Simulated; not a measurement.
# Al₂H₂ (triplet): trial inputs and their diagnosis at a displaced geometry (v2)

3 inputs are run for Al₂H₂ (triplet) as typed; the log has to tell whether the result can be used and what must change.

Method: the settings change from run to run; program: unnamed code, Gaussian basis.

22 further runs of the same task are left out: 7 that didn't finish, 15 set aside as unsound or not needed.

### 1 The system

The geometry is a PBE0/def2-TZVP stationary point (not a proven minimum) with its atoms shifted at random (size 0.100 Å).

4 atoms, charge 0, spin multiplicity 3.

Atoms are counted from 1 here; the program's logs count them from 0.

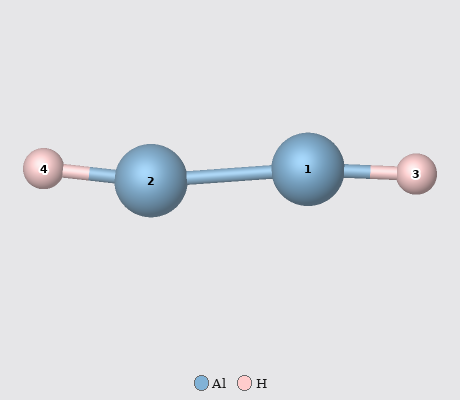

The geometry (aluminium light blue, hydrogen pink); atoms are numbered from 1 in the order of the file.

As a file:

```xyz
4
charge 0, multiplicity 3
Al    0.0646    0.0237    1.1408
Al   -0.1003    0.0321   -1.1476
H    -0.0237   -0.0003    2.7188
H     0.0594   -0.0556   -2.7121
```

### 2 Try 1

in.yaml reads:

```yaml
crystal:
  periodic: [false, false, false]
  atoms:
    - {symbol: Al, position_ang: [0.064568, 0.023749, 1.140847]}
    - {symbol: Al, position_ang: [-0.100306, 0.032123, -1.147571]}
    - {symbol: H, position_ang: [-0.023685, -0.000301, 2.718804]}
    - {symbol: H, position_ang: [0.059423, -0.055571, -2.712080]}
basis:
  gaussian: {orbitals: "6-31G*"}
magnetization: {spin_polarized: false, initial_magnetization: 2}
correlation: {method: sc_nevpt2, electrons: valence, active_space: {window: {electrons: 4, orbitals: 4}, places: [1, 2]}}
scf: {lower_state_search: off}
```

Launch:

```console
$ dft run in.yaml --threads 1 --pin off --events-out ev --progress --plain --max-ram 2393MiB
```

Log:

```text
Error: invalid value for `correlation.active_space`: name one of window, places and ras
```

Run time: 0.03 s. Hardware: 1 thread of Arm Neoverse V1, shared host.

Diagnosis: The run was refused. The active space is defined twice. Cure: keep one definition.

### 3 Try 2

in.yaml reads:

```yaml
crystal:
  periodic: [false, false, false]
  atoms:
    - {symbol: Al, position_ang: [0.064568, 0.023749, 1.140847]}
    - {symbol: Al, position_ang: [-0.100306, 0.032123, -1.147571]}
    - {symbol: H, position_ang: [-0.023685, -0.000301, 2.718804]}
    - {symbol: H, position_ang: [0.059423, -0.055571, -2.712080]}
basis:
  gaussian: {orbitals: STO-3G}
magnetization: {spin_polarized: false, initial_magnetization: 2}
hamiltonian: {xc: {name: PBE0}}
correlation: {method: ccsdt_q_b, electrons: valence}
multiplicity: 3
output: {forces: true}
```

Launched as before.

Log:

```text
Error: YAML parse error: error: line 13 column 1: unknown field `multiplicity`, expected one of crystal, accuracy, basis, kpoints, hamiltonian, magnetization, projection, total_charge, correlation, batch, efield, external_charges, scf, relax, neb, saddle, md, ramp, phonons, dielectric, real_time, elastic, magnetic_configurations, gw, evaluate, workflow, output, checkpoint, execution
  --> <input>:13:1
   |
11 | hamiltonian: {xc: {name: PBE0}}
12 | correlation: {method: ccsdt_q_b, electrons: valence}
13 | multiplicity: 3
   | ^ unknown field `multiplicity`, expected one of crystal, accuracy, basis, kpoints, hamiltonian, magnetization, projection, total_charge, correlation, batch, efield, external_charges, scf, relax, neb, saddle, md, ramp, phonons, dielectric, real_time, elastic, magnetic_configurations, gw, evaluate, workflow, output, checkpoint, execution
14 | output: {forces: true}
   |
```

Run time: 0.03 s. Hardware: 1 thread of Arm Neoverse V1, shared host.

What is wrong: The run was refused. The input holds a key that the program doesn't read here. Cure: remove it or spell it as the reference does.

### 4 Try 3

in.yaml reads:

```yaml
crystal:
  periodic: [false, false, false]
  atoms:
    - {symbol: Al, position_ang: [0.064568, 0.023749, 1.140847]}
    - {symbol: Al, position_ang: [-0.100306, 0.032123, -1.147571]}
    - {symbol: H, position_ang: [-0.023685, -0.000301, 2.718804]}
    - {symbol: H, position_ang: [0.059423, -0.055571, -2.712080]}
basis:
  gaussian: {orbitals: def2-TZVPP}
magnetization: {spin_polarized: false, initial_magnetization: 2}
correlation: {method: ccsdtq, electrons: all, diis_vectors: 2}
output: {forces: true}
```

The command is unchanged.

Log:

```text
Functional definition: HF
  name "HF"
  cite "Fock, Z. Phys. 61, 126 (1930) doi:10.1007/BF01340294"
  parent pbe
  exchange = exact_x
  correlation = 0
1295 factors; integrals over basis functions are off by at most 2.6e-7 eV
mean field evaluation 1: about -13194.6208 eV, gradient 9.6e0 eV
mean field evaluation 2: about -13194.6216 eV, gradient 9.6e0 eV
mean field evaluation 4: about -13195.5509 eV, gradient 9.8e-1 eV
mean field evaluation 8: about -13195.5558 eV, gradient 1.1e-3 eV
mean field evaluation 16: about -13193.3007 eV, gradient 2.8e0 eV
mean field evaluation 32: about -13193.4254 eV, gradient 1.0e0 eV
mean field -13195.55576963 eV, -484.9277302648 hartree, gradient 3.2e-6 eV, S^2 2.000000; 0 other end points of the search recorded, 0 dependent functions left out
reference -13195.55576963 eV, -484.9277302648 hartree; 15, 13 occupied and 97, 99 virtual orbitals, 1295 factors
```

It took 99 s on 1 thread of Arm Neoverse V1, shared host.

**Diagnosis.** The run was cut at its time limit. The job is too large for the time given. Cure: a smaller basis or space, or a lower level; a longer limit helps only where the log shows it near its end.

### 5 How the runs ended

```tsv
try	level	ended	cause	time
1	NEVPT2(4,4)/6-31G*	refused	the active space is defined twice	0.03 s
2	CCSDT(Q)/B/STO-3G	refused	the input holds a key that the program doesn't read here	0.03 s
3	CCSDTQ on ROHF/def2-TZVPP	cut at its time limit	the job is too large for the time given	99 s
```

2 refused, 1 cut at its time limit.
